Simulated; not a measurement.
**GaAs: single-point calculation**

System: GaAs (2 atoms in the cell).
Method: DFT PBEsol, scalar-relativistic, plane waves, PAW, no spin polarisation.

The structure derives from a Materials Project entry. It belongs to a series of runs on one base structure; here: band edges sought over the zone. Figures and captions count atoms from 1; the log counts them from 0 in places.

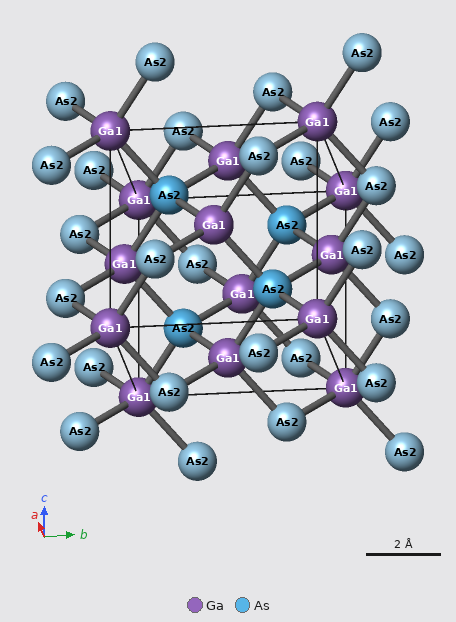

*The input geometry (ball-and-stick view of the cell 4 times as large as that of the calculation, set on its symmetry axes, seen at an oblique angle; neighbours outside the cell are drawn fainter; atoms are numbered from 1 in the order of the input).*

Near neighbours in the crystal (not all of them lie inside the picture): Ga has 4 As at 2.45 Å; As has 4 Ga at 2.45 Å.

**Input**
```yaml
crystal:
  lattice:
    - [0.0, 2.8289763854, 2.8289763854]
    - [2.8289763854, 0.0, 2.8289763854]
    - [2.8289763854, 2.8289763854, 0.0]
  atoms:
    - { symbol: Ga, position: [0.0, 0.0, 0.0] }
    - { symbol: As, position: [0.75, 0.75, 0.75] }
basis:
  ecutwfc: 420
  xc_grid: 2
kpoints:
  mp_grid: { grid: [10, 10, 10] }
  band_path: { path: [VBM, CBM], npoints: 2 }
hamiltonian:
  xc: pbesol
scf:
  occupations: { method: gaussian, width: 0.02 }
output:
  forces: true
  stress: true
  eigenvalues: true
```

Launched with:
```bash
dft run input.yaml --threads 4 --pin off --max-ram 8192MiB --backend cpu --events-out ev --progress --plain --runs-dir out
```

**Log**
```
Engine: dft, x86_64-unknown-linux-gnu
Pseudopotentials: kind: paw
Pseudopotential: Ga, paw, valence charge 13, recommended cutoff 420 eV (normal), Ga.paw
Pseudopotential: As, paw, valence charge 15, recommended cutoff 420 eV (normal), As.paw
Functional definition: PBEsol
  exchange = pbesol_x
  correlation = pbesol_c
Crystal: 2 atoms, lattice volume = 45.281 Å³
Basis set: ecut = 420 eV, 893 PW (Γ), exchange–correlation on 54×54×54 points (8 copies of the dense FFT grid, shifted against one another)
Bands: 18, of which v1, the nominal top of the filled ones, is band 14 counted from 1 (13 counted from 0)
Symmetry: 24 space group operations
Space group: F-43m (ITA 216), of the structure as read, at distance tolerance 3.6e-5 Å
k-points: 47 of 1000 (time reversal used)
Non-local potential: Ga, projectors of the file, l = 0: 2, l = 1: 2, l = 2: 3, l = 3: 1
Non-local potential: As, projectors of the file, l = 0: 2, l = 1: 2, l = 2: 3, l = 3: 1
PAW form: soft (Blöchl's): semilocal exchange-correlation on the pseudo side does not see the compensation charge
PAW frozen core: Ga, regenerated for the run's functional, and the local potential with it (the file was generated under x = pbe(κ = 0.804, μ = 0.2195149727645171), c = pbe(β = 0.06672455060314922))
PAW frozen core: As, regenerated for the run's functional, and the local potential with it (the file was generated under x = pbe(κ = 0.804, μ = 0.2195149727645171), c = pbe(β = 0.06672455060314922))
PAW one-centre angular grid: Ga, 590 points (default); XC on 64 Gauss nodes
PAW one-centre angular grid: As, 590 points (default); XC on 64 Gauss nodes
Initial density: superposition of atomic densities (neutral atoms: chi_scale 0, normalization atom), corrected by the library's trained network
Initial wavefunctions: pseudopotential atomic-orbital guess
Functional: x = pbesol(κ = 0.804, μ = 0.12345679012345678), c = pbesol(β = 0.046)
SCF iter   1: F=—  HF=-8556.861964 eV  |F-HF|=—  |Δ(HF+E_count)|=         —  Δρ=3.38e-3  dr2=8.25e-3  ethr=1.77e-3  ⟨swp⟩=6.0  Hψ=3959  notcnv=0
preconditioner: auto → none  [insulator: Δε(μ)=0.412 eV  Ē_g=15.389 eV  σ=0.020 eV  W_gap=1.00  n_scr=14 (ndim 8)  ℏωp=23.4 eV  f_vac=0.089  D(μ)=0.00/eV (n_scr^D=0)  ε∞_Penn≈3.3]
SCF iter   2: F=—  HF=-8556.858862 eV  |F-HF|=—  |Δ(HF+E_count)|=   3.10e-3  Δρ=1.17e-3  dr2=5.71e-4  ethr=2.95e-5  ⟨swp⟩=2.1  Hψ=1638  notcnv=0
SCF iter   3: F=—  HF=-8556.858903 eV  |F-HF|=—  |Δ(HF+E_count)|=   4.13e-5  Δρ=4.37e-4  dr2=8.89e-5  ethr=2.04e-6  ⟨swp⟩=2.0  Hψ=1381  notcnv=0
SCF iter   4: F=—  HF=-8556.858905 eV  |F-HF|=—  |Δ(HF+E_count)|=   2.23e-6  Δρ=2.12e-4  dr2=1.26e-5  ethr=3.17e-7  ⟨swp⟩=2.0  Hψ=1269  notcnv=0
SCF iter   5: F=—  HF=-8556.858910 eV  |F-HF|=—  |Δ(HF+E_count)|=   5.40e-6  Δρ=3.74e-5  dr2=3.61e-7  ethr=4.49e-8  ⟨swp⟩=2.0  Hψ=1269  notcnv=0
SCF iter   6: F=-8556.858911 eV  HF=-8556.858911 eV  |F-HF|=1.33e-9  |Δ(HF+E_count)|=   3.43e-7  Δρ=3.88e-6  dr2=4.48e-9  ethr=3.57e-10  ⟨swp⟩=5.0  Hψ=3740  notcnv=0
SCF 1 converged in 6 iterations: F = -8556.858911 eV  dr2 = 4.48e-9
  greatest PAW one-centre occupation: 0.999 electrons in one spin orbital (limit 2), on the As atom at site 1 (counted from 0), in its partial waves of l = 2
NSCF: frozen V_eff on 16 k-points
NSCF: frozen V_eff on 16 k-points
NSCF: frozen V_eff on 16 k-points
NSCF: frozen V_eff on 9 k-points
NSCF: frozen V_eff on 5 k-points
NSCF: frozen V_eff on 2 k-points
NSCF: frozen V_eff on 2 k-points
NSCF: frozen V_eff on 2 k-points
NSCF: frozen V_eff on 2 k-points
NSCF: frozen V_eff on 2 k-points
NSCF: frozen V_eff on 2 k-points
NSCF: frozen V_eff on 3 k-points
SCF converged after 6 iterations
Free energy (F): -8556.858911 eV
Harris-Foulkes:  -8556.858911 eV  (|F-HF|=1.33e-9)
Internal energy: -8556.858911 eV  (E = F + TS)
E sigma→0 (E₀):  -8556.858911 eV
Fermi energy:    8.232068 eV
--- Per-component energies (eV) ---
  E_band       = -316.973777
  E_kinetic    = 219.360484
  E_local      = -3922.108727  (includes V_loc(G=0)·N_el)
  E_nonlocal   = -242.303844
  E_hartree    = 1973.017277
  E_xc         = -147.231794
  E_vxc        = -137.416454  (∫ρ·V_xc dr)
  E_paw        = -3742.722274  (= ΣΔE_a)
  E_vpaw       = -180.543421  (= ΣTr[D̂ρ^β])
  E_aug_tail   = -0.000137  (compensation charges beyond the density's cutoff)
  E_ewald      = -2696.699302
  E_core_change = 1.829407  (= ΣΔE_core)
  E_smearing   = -0.000000  (= −TS)
  E_closure    = -0.000000  (closes the sum)
  Σ components = -8556.858911   (vs F -8556.858911, Δ=0.00e0)
--- Forces (eV/Å), atoms counted from 1 ---
  atom   1  Ga    -0.00000000     0.00000000     0.00000000
  atom   2  As     0.00000000     0.00000000     0.00000000
  max |Σ_I F_I| component: 1.46e-16 eV/Å
--- Stress (GPa, compression-positive) ---
        0.040340       0.000000      -0.000000
        0.000000       0.040340       0.000000
        0.000000       0.000000       0.040340
  P = ⅓ Tr σ = 0.0403 GPa (0.403 kbar)
--- Band table (eV; the first three rows and the last of 47) ---
  k-point 0: bands = ["-27.1482", "-27.1482", "-27.1482", "-27.1383", "-27.1383", "-6.7599", "-6.7599", "-6.7599", "-6.6811", "-6.6811", "-4.7172", "8.0189", "8.0189", "8.0189", "8.4442", "11.7193", "11.7193", "11.7193"]
  k-point 1: bands = ["-27.1482", "-27.1481", "-27.1481", "-27.1383", "-27.1383", "-6.7690", "-6.7576", "-6.7576", "-6.6813", "-6.6813", "-4.5996", "6.4793", "7.8596", "7.8596", "9.4331", "11.9533", "11.9552", "11.9552"]
  k-point 2: bands = ["-27.1481", "-27.1479", "-27.1479", "-27.1382", "-27.1382", "-6.7912", "-6.7519", "-6.7519", "-6.6813", "-6.6813", "-4.2618", "4.6976", "7.5164", "7.5164", "9.5338", "12.4144", "12.4144", "13.0994"]
  k-point 46: bands = ["-27.1482", "-27.1473", "-27.1464", "-27.1385", "-27.1376", "-6.8614", "-6.7267", "-6.7155", "-6.6936", "-6.6762", "-2.1634", "1.3619", "4.5348", "4.7075", "11.8494", "12.0085", "14.2507", "14.6382"]
```

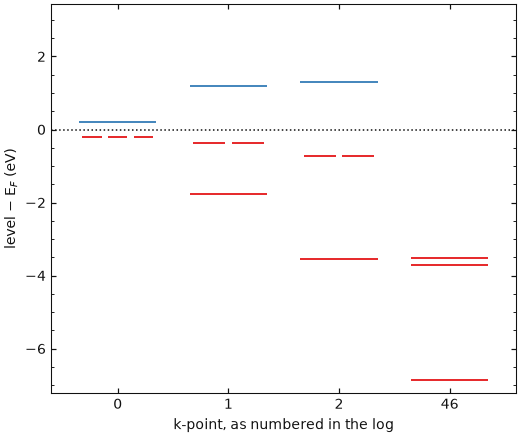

*Kohn–Sham levels near the Fermi level (dotted) at the few k-points that the log prints; levels within 0.02 eV of each other stand side by side.*

Among these points the highest filled and lowest empty levels are 0.43 eV apart, which is the gap on the mesh.

**Key numbers**

| quantity | value |
| --- | --- |
| outcome | converged |
| space group (tolerance 0.01 Å) | F-43m (216) |
| electrons treated | 28 |
| free energy | −8556.8589 eV |
| Fermi energy | 8.232 eV |
| gap on the k-point mesh | 0.43 eV |
| gap on the band path | 0.43 eV |
| pressure | 0.04 GPa |
| largest force (length of the vector) | under 0.001 eV/Å |
| hardware | 4 threads of Intel Xeon @ 2.70GHz, 189 GiB of memory available, shared host |
| wall time | 2.8 s (CPU time 7.9 s) |
| peak memory | 0.4 GiB |
